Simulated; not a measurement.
# Counting the atoms in a cell of MgCdTe₂

MgCdTe₂, tetragonal, space group P4̄m2 (No. 115), with a = 4.570 Å and c = 6.463 Å. Cell and atoms were relaxed with PBEsol.

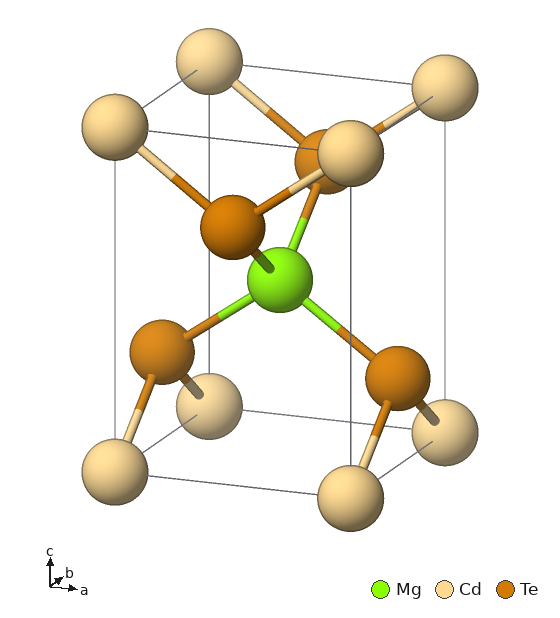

The picture shows more atoms than one cell owns: a corner is shared by eight cells, an edge by four and a face by two. That gives:

| element | place | drawn | share of each | atoms |
| --- | --- | --- | --- | --- |
| Mg | inside | 1 | 1 | 1 |
| Cd | at a corner | 8 | 1/8 | 1 |
| Te | on a face | 4 | 1/2 | 2 |

So the cell holds 1 Mg, 1 Cd and 2 Te, which is one formula unit of MgCdTe₂.

Its volume is 135.00 Å³ and the atoms in it weigh 391.92 u, so the density is 391.92 × 1.6605 / 135.00 = 4.82 g/cm³.

The run says nothing on whether this crystal structure is the stable one.

Cost of the run (cell relaxation, PBEsol, MgCdTe2, 4 atoms, charge +0.16, k-mesh 8×8×6, cutoff 420 eV): 42 s of wall time on 4 threads of Intel Xeon Platinum 8488C (Sapphire Rapids), shared host.
